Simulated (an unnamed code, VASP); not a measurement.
# Ru: VASP beside the unnamed code, part 2 of 2

Wanted: the spread between two codes on one cell, functional and k mesh.

VASP 6.6.1 and the unnamed code.

So far: The starting structure; the unnamed code: single point, RPBE with D3(BJ).

In doubt: too few empty bands were carried, so the values of those runs are not to be relied on.

## (3) VASP: single point, RPBE with D3(BJ)

Level of this step: RPBE with D3(BJ); plane waves and PAW (Ru) (VASP).

The same cell, functional, mesh and smearing now go to VASP, with its own data sets and cutoff.

Lines of VASP's logs that name or quote its potential files are left out.

INCAR reads:

```
SYSTEM = Ru
PREC = Normal
ENCUT = 400
EDIFF = 1E-06
NELM = 120
ISMEAR = 0
SIGMA = 0.2
LREAL = Auto
ALGO = Fast
GGA = RP
IVDW = 12
NBANDS = 100
LORBIT = 11
LWAVE = .FALSE.
LCHARG = .TRUE.
IDIPOL = 3
LDIPOL = .TRUE.
DIPOL = 0.5 0.5 0.429
LVHAR = .TRUE.
LVACPOTAV = .TRUE.
LELF = .TRUE.
NEDOS = 1500
```

POSCAR reads:

```
Ru
1.0
    5.4115986685      0.0000000000      0.0000000000
   -2.7057993342      4.6865819219      0.0000000000
    0.0000000000      0.0000000000     25.1852500000
Ru
16
Direct
    0.3333333300      0.1666666700      0.3053374500
    0.3333333300      0.6666666700      0.3053374500
    0.8333333300      0.1666666700      0.3053374500
    0.8333333300      0.6666666700      0.3053374500
    0.1666666700      0.3333333300      0.3903455400
    0.1666666700      0.8333333300      0.3903455400
    0.6666666700      0.3333333300      0.3903455400
    0.6666666700      0.8333333300      0.3903455400
    0.3333333300      0.1666666700      0.4712232670
    0.3333333300      0.6666666700      0.4712232670
    0.8333333300      0.1666666700      0.4712232670
    0.8333333300      0.6666666700      0.4712232670
    0.1666666700      0.3333333300      0.5501566667
    0.1666666700      0.8333333300      0.5501566667
    0.6666666700      0.3333333300      0.5501566667
    0.6666666700      0.8333333300      0.5501566667
```

KPOINTS reads:

```
Automatic mesh
0
Gamma
4 4 1
0 0 0
```

The projector-augmented-wave data sets are Ru (PBE family, release 64).

Command:

```bash
$ mpirun -np 4 vasp_std
```

Numbers of over 12 decimals in the logs are rounded to 6 here.

The program printed:

```text
[banner, memory and clock lines left out]
running    4 mpi-ranks, on    1 nodes
 distrk:  each k-point on    4 cores,    1 groups
 distr:  one band on    1 cores,    4 groups

 POSCAR found type information on POSCAR Ru
 POSCAR found :  1 types and      16 ions
|                                                                             |
|               ----> ADVICE to this user running VASP <----                  |
|                                                                             |
|     You enforced a specific xc type in the INCAR file but a different       |
|     [... a line on the potential file left out ...]
|     I HOPE YOU KNOW WHAT YOU ARE DOING!                                     |
|                                                                             |

 LDA part: xc-table for (Slater+PW92), standard interpolation
 POSCAR, INCAR and KPOINTS ok, starting setup
 FFT: planning ... GRIDC
 FFT: planning ... GRID_SOFT
 FFT: planning ... GRID
 WAVECAR not read
 entering main loop
       N       E                     dE             d eps       ncg     rms          rms(c)
DAV:   1     0.701506791168E+03    0.70151E+03   -0.47090E+04   800   0.871E+02
DAV:   2    -0.103222673018E+03   -0.80473E+03   -0.73325E+03   892   0.222E+02
DAV:   3    -0.138806319965E+03   -0.35584E+02   -0.33480E+02   924   0.485E+01
DAV:   4    -0.139477320256E+03   -0.67100E+00   -0.66708E+00   928   0.681E+00
DAV:   5    -0.139493622662E+03   -0.16302E-01   -0.16296E-01   908   0.105E+00    0.463E+01
RMM:   6    -0.133540540826E+03    0.59531E+01   -0.17131E+01   818   0.125E+01    0.204E+01
RMM:   7    -0.198190758208E+03   -0.64650E+02   -0.41390E+01   991   0.167E+01    0.714E+01
RMM:   8    -0.203284193998E+03   -0.50934E+01   -0.32408E+01   970   0.123E+01    0.670E+01
RMM:   9    -0.130950969235E+03    0.72333E+02   -0.85614E+00   870   0.648E+00    0.982E+00
RMM:  10    -0.129929937089E+03    0.10210E+01   -0.24157E+00   836   0.379E+00    0.485E+00
RMM:  11    -0.129709691658E+03    0.22025E+00   -0.40605E-01   839   0.174E+00    0.316E+00
RMM:  12    -0.129693472374E+03    0.16219E-01   -0.40404E-02   893   0.570E-01    0.271E+00
RMM:  13    -0.129651728255E+03    0.41744E-01   -0.20900E-02   857   0.385E-01    0.167E+00
RMM:  14    -0.129632524701E+03    0.19204E-01   -0.13238E-02   879   0.319E-01    0.763E-01
[...]
RMM:  22    -0.129623524248E+03   -0.35212E-04   -0.22863E-06   628   0.338E-03    0.312E-03
RMM:  23    -0.129623549004E+03   -0.24756E-04   -0.15522E-06   583   0.230E-03    0.146E-03
RMM:  24    -0.129623562236E+03   -0.13232E-04   -0.10470E-06   548   0.164E-03    0.181E-03
RMM:  25    -0.129623565971E+03   -0.37346E-05   -0.24882E-07   390   0.838E-04    0.126E-03
RMM:  26    -0.129623569938E+03   -0.39670E-05   -0.81137E-08   333   0.653E-04    0.466E-04
RMM:  27    -0.129623573719E+03   -0.37811E-05   -0.84372E-08   320   0.634E-04    0.548E-04
RMM:  28    -0.129623574853E+03   -0.11347E-05   -0.15030E-08   161   0.409E-04    0.190E-04
RMM:  29    -0.129623575197E+03   -0.34340E-06   -0.10831E-08   161   0.413E-04
|                                                                             |
|           W    W    AA    RRRRR   N    N  II  N    N   GGGG   !!!           |
|           W    W   A  A   R    R  NN   N  II  NN   N  G    G  !!!           |
|           W    W  A    A  R    R  N N  N  II  N N  N  G       !!!           |
|           W WW W  AAAAAA  RRRRR   N  N N  II  N  N N  G  GGG   !            |
|           WW  WW  A    A  R   R   N   NN  II  N   NN  G    G                |
|           W    W  A    A  R    R  N    N  II  N    N   GGGG   !!!           |
|                                                                             |
|     Did not find any points to average over, which means that no vacuum     |
|     field-free region was found. Please increase the size of  your cell     |
|     in the dimension of the dipole correction to obtain accurate            |
|     workfunction values.                                                    |
|                                                                             |

   1 F= -.17646840E+03 E0= -.17625180E+03  d E =-.433196E+00
```

Hardware: 4 MPI ranks of Intel Xeon 6975P-C (Granite Rapids), shared host.

OUTCAR, selected parts (step 3):

```text
ion  position               nearest neighbor table
   1  0.333  0.167  0.305-   5 2.65   6 2.65   7 2.65   2 2.71   2 2.71   4 2.71   4 2.71   3 2.71
                             3 2.71
   2  0.333  0.667  0.305-   6 2.65   5 2.65   8 2.65   1 2.71   1 2.71   3 2.71   3 2.71   4 2.71
                             4 2.71
   3  0.833  0.167  0.305-   7 2.65   8 2.65   5 2.65   4 2.71   4 2.71   2 2.71   2 2.71   1 2.71
                             1 2.71
   4  0.833  0.667  0.305-   8 2.65   7 2.65   6 2.65   3 2.71   3 2.71   1 2.71   1 2.71   2 2.71
                             2 2.71
   5  0.167  0.333  0.390-   9 2.57  10 2.57  11 2.57   1 2.65   2 2.65   3 2.65   6 2.71   6 2.71
                             8 2.71   8 2.71   7 2.71   7 2.71
   6  0.167  0.833  0.390-  10 2.57   9 2.57  12 2.57   2 2.65   1 2.65   4 2.65   5 2.71   5 2.71
                             7 2.71   7 2.71   8 2.71   8 2.71
   7  0.667  0.333  0.390-  11 2.57  12 2.57   9 2.57   3 2.65   4 2.65   1 2.65   8 2.71   8 2.71
                             6 2.71   6 2.71   5 2.71   5 2.71
   8  0.667  0.833  0.390-  12 2.57  11 2.57  10 2.57   4 2.65   3 2.65   2 2.65   7 2.71   7 2.71
                             5 2.71   5 2.71   6 2.71   6 2.71
   9  0.333  0.167  0.471-  13 2.53  14 2.53  15 2.53   5 2.57   6 2.57   7 2.57  10 2.71  10 2.71
                            12 2.71  12 2.71  11 2.71  11 2.71
  10  0.333  0.667  0.471-  14 2.53  13 2.53  16 2.53   6 2.57   5 2.57   8 2.57   9 2.71   9 2.71
                            11 2.71  11 2.71  12 2.71  12 2.71
  11  0.833  0.167  0.471-  15 2.53  16 2.53  13 2.53   7 2.57   8 2.57   5 2.57  12 2.71  12 2.71
                            10 2.71  10 2.71   9 2.71   9 2.71
  12  0.833  0.667  0.471-  16 2.53  15 2.53  14 2.53   8 2.57   7 2.57   6 2.57  11 2.71  11 2.71
                             9 2.71   9 2.71  10 2.71  10 2.71
  13  0.167  0.333  0.550-   9 2.53  10 2.53  11 2.53  14 2.71  14 2.71  16 2.71  16 2.71  15 2.71
                            15 2.71
  14  0.167  0.833  0.550-  10 2.53   9 2.53  12 2.53  13 2.71  13 2.71  15 2.71  15 2.71  16 2.71
                            16 2.71
  15  0.667  0.333  0.550-  11 2.53  12 2.53   9 2.53  16 2.71  16 2.71  14 2.71  14 2.71  13 2.71
                            13 2.71
  16  0.667  0.833  0.550-  12 2.53  11 2.53  10 2.53  15 2.71  15 2.71  13 2.71  13 2.71  14 2.71
                            14 2.71

  LATTYP: Found a hexagonal cell.
 ALAT       =     5.4115986685
 C/A-ratio  =     4.6539389823

 Subroutine GETGRP returns: Found  6 space group operations
 (whereof  6 operations were pure point group operations)

The static configuration has the point symmetry C_3v.

 Found      4 irreducible k-points:

   k-points           NKPTS =      4   k-points in BZ     NKDIM =      4   number of bands    NBANDS=    100

   dimension x,y,z NGX =    28 NGY =   28 NGZ =  126
   dimension x,y,z NGXF=    56 NGYF=   56 NGZF=  252

   ENCUT  =  400.0 eV  29.40 Ry    5.42 a.u.   8.82  8.82 41.07*2*pi/ulx,y,z

   NELECT =     128.0000    total number of electrons

 k-points in reciprocal lattice and weights: Automatic mesh
   0.00000000  0.00000000  0.00000000       0.062
   0.25000000  0.00000000  0.00000000       0.375
   0.50000000  0.00000000  0.00000000       0.188
   0.25000000  0.25000000  0.00000000       0.375

 dipolmoment           0.000000      0.000000     -0.016194 electrons x Angstroem

 average (electrostatic) potential at core
       1 -67.1296       2 -67.1296       3 -67.1296       4 -67.1296       5 -67.6523
       6 -67.6523       7 -67.6523       8 -67.6523       9 -67.8053      10 -67.8053
      11 -67.8053      12 -67.8053      13 -67.2747      14 -67.2747      15 -67.2747
      16 -67.2747

 E-fermi :   1.1716

 k-point     1 :       0.0000    0.0000    0.0000
  band No.  band energies     occupation
    ...
     52       0.1683      2.00000
     53       0.1683      2.00000
     54       1.2411      0.62284
     55       1.2411      0.62284
     56       1.2411      0.62284
     57       1.3387      0.23722
     58       1.3387      0.23722
     59       1.3387      0.23722
     60       1.3506      0.20563
     61       1.3717      0.15710
    ...

 k-point     2 :       0.2500    0.0000    0.0000
  band No.  band energies     occupation
    ...
     60       0.9161      1.92918
     61       0.9895      1.80200
     62       1.1730      0.99227
     63       1.1730      0.99227
     64       1.2610      0.52735
     65       1.5704      0.00480
     66       1.7538      0.00004
     67       1.8068      0.00001
     68       1.8068      0.00001
     69       1.8985      0.00000
    ...

 k-point     3 :       0.5000    0.0000    0.0000
  band No.  band energies     occupation
    ...
     64       0.5924      1.99996
     65       1.0855      1.45750
     66       1.0855      1.45750
     67       1.2322      0.66806
     68       1.2322      0.66806
     69       1.3357      0.24575
     70       1.3357      0.24575
     71       1.3422      0.22776
     72       1.3422      0.22776
     73       1.5407      0.00905
    ...

 Edisp (eV)  -46.84482

  Total     -46.08258   -46.08258   -13.78177    -0.00000    -0.00000    -0.00000
  in kB    -115.58975  -115.58975   -34.56907    -0.00000    -0.00000    -0.00000
  external pressure =      -88.58 kB  Pullay stress =        0.00 kB

  energy-cutoff  :      400.00
  volume of cell :      638.75
      direct lattice vectors                 reciprocal lattice vectors
     5.411598668  0.000000000  0.000000000     0.184788278  0.106687562  0.000000000
    -2.705799334  4.686581922  0.000000000     0.000000000  0.213375124  0.000000000
     0.000000000  0.000000000 25.185250000     0.000000000  0.000000000  0.039705780

 POSITION                                       TOTAL-FORCE (eV/Angst)
 -----------------------------------------------------------------------------------
      1.35290      0.78110      7.69000         0.000000     -0.000000      1.628865
     -0.00000      3.12439      7.69000         0.000000     -0.000000      1.628865
      4.05870      0.78110      7.69000        -0.000000     -0.000000      1.628865
      2.70580      3.12439      7.69000         0.000000      0.000000      1.628865
      0.00000      1.56219      9.83095        -0.000000      0.000000     -1.624736
     -1.35290      3.90548      9.83095        -0.000000     -0.000000     -1.624736
      2.70580      1.56219      9.83095        -0.000000     -0.000000     -1.624736
      1.35290      3.90548      9.83095         0.000000     -0.000000     -1.624736
      1.35290      0.78110     11.86788        -0.000000      0.000000     -0.010061
     -0.00000      3.12439     11.86788         0.000000      0.000000     -0.010061
      4.05870      0.78110     11.86788         0.000000      0.000000     -0.010061
      2.70580      3.12439     11.86788         0.000000      0.000000     -0.010061
      0.00000      1.56219     13.85583         0.000000      0.000000      0.005932
     -1.35290      3.90548     13.85583        -0.000000      0.000000      0.005932
      2.70580      1.56219     13.85583        -0.000000      0.000000      0.005932
      1.35290      3.90548     13.85583        -0.000000      0.000000      0.005932
 -----------------------------------------------------------------------------------
    total drift:                                0.000001      0.000001     -0.155014

  FREE ENERGIE OF THE ION-ELECTRON SYSTEM (eV)
  ---------------------------------------------------
  free  energy   TOTEN  =      -176.4683985835 eV

  energy  without entropy=     -176.0352025632  energy(sigma->0) =     -176.25180057

 vacuum level on the upper side and lower side of the slab         5.944         6.060

 total charge
# of ion       s       p       d       tot
------------------------------------------
    1        0.597   0.580   6.539   7.716
    2        0.597   0.580   6.539   7.716
    3        0.597   0.580   6.539   7.716
    4        0.597   0.580   6.539   7.716
    5        0.651   0.850   6.639   8.140
    6        0.651   0.850   6.639   8.140
    7        0.651   0.850   6.639   8.140
    8        0.651   0.850   6.639   8.140
    9        0.677   0.915   6.695   8.288
   10        0.677   0.915   6.695   8.288
   11        0.677   0.915   6.695   8.288
   12        0.677   0.915   6.695   8.288
   13        0.632   0.634   6.620   7.886
   14        0.632   0.634   6.620   7.886
   15        0.632   0.634   6.620   7.886
   16        0.632   0.634   6.620   7.886
--------------------------------------------------
tot         10.233  11.914 105.974 128.121

[... 1 further part left out ...]
```

## (4) Differences

Known differences besides the PAW data sets themselves: the data sets hold 256 valence electrons in the unnamed code (default PAW (the set named soft_2) files) and 128 in VASP; the cutoff is 420 eV in the unnamed code and 400 eV in VASP (PREC = Normal, projectors in real space); the unnamed code makes its cores anew for this functional, VASP keeps those of its PBE data sets; VASP leaves aspherical gradient terms in its spheres out (LASPH is not set), the unnamed code keeps them. Total energies have different zeros and are not compared.

Compared:

| quantity | unnamed code | VASP | difference |
| --- | --- | --- | --- |
| work function, lower of the two faces (eV) | 4.78 | 4.77 | 0.00 |
| work function, higher of the two faces (eV) | 4.89 | 4.89 | 0.00 |

Forces on 10 of the 16 atoms, picked by the larger force of the two programs (eV/Å; atoms numbered as in POSCAR):

| atom | unnamed code x, y, z | VASP x, y, z |
| --- | --- | --- |
| Ru1 | 0.000, 0.000, 1.510 | 0.000, 0.000, 1.629 |
| Ru2 | 0.000, 0.000, 1.510 | 0.000, 0.000, 1.629 |
| Ru3 | 0.000, 0.000, 1.510 | 0.000, 0.000, 1.629 |
| Ru4 | 0.000, 0.000, 1.510 | 0.000, 0.000, 1.629 |
| Ru5 | 0.000, 0.000, -1.696 | 0.000, 0.000, -1.625 |
| Ru6 | 0.000, 0.000, -1.696 | 0.000, 0.000, -1.625 |
| Ru7 | 0.000, 0.000, -1.696 | 0.000, 0.000, -1.625 |
| Ru8 | 0.000, 0.000, -1.696 | 0.000, 0.000, -1.625 |
| Ru15 | 0.000, 0.000, 0.189 | 0.000, 0.000, 0.006 |
| Ru16 | 0.000, 0.000, 0.189 | 0.000, 0.000, 0.006 |

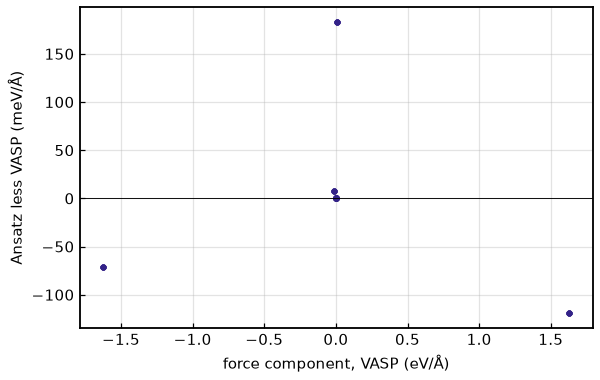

Difference of the force components against their size.

The forces differ by 66 meV/Å r.m.s., which is 10.0 % of the r.m.s. force of 0.66 eV/Å (both taken over all components).

## (5) Further runs

The difference is large enough to ask for its cause, so further runs change the set-up of one program at a time, as the table lists.

| run | r.m.s. force difference (% of the r.m.s. force) |
| --- | --- |
| as above | 10.0 |
| cores kept as stored, as VASP does | 9.9 |
| unnamed code's larger PAW set (cutoff 840 eV) | 9.7 |
| norm-conserving potentials (cutoff 1143 eV) | 9.3 |

Wall times of the further runs, in the table's order: the unnamed code 11 s, the unnamed code 36 s and the unnamed code 56 s, on 4 threads of Arm Neoverse V2, shared host.

## (6) What came out

```json
{
 "r.m.s. force difference (single point, RPBE with D3(BJ))": "10.0 % of the r.m.s. force"
}
```

The r.m.s. force difference is 10.0 % of the r.m.s. force (single point, RPBE with D3(BJ)), beyond the 3 % picked in this series as the mark of a large difference. For single point, RPBE with D3(BJ): no further run halves the r.m.s. force difference; only the unnamed code's side was varied, and the unnamed code's runs with other potentials lie closer to each other than to VASP, which for this quantity points to VASP's side; this was not tested here. Differences of this kind measure data sets and numerical settings, not the functional's error against experiment.

[Lines on the potential files, build, host, timing and source positions are cut from VASP's logs without a mark.]

[Logs are printed without paths, hosts, clocks, repeated set-up lines and the standing remarks that a program may print on its own settings, such as how far it seeks lower states.]

[Hosts, paths, dates, database ids (printed as entryN), source tags and the programs' standing remarks are cut or masked in the printed files.]
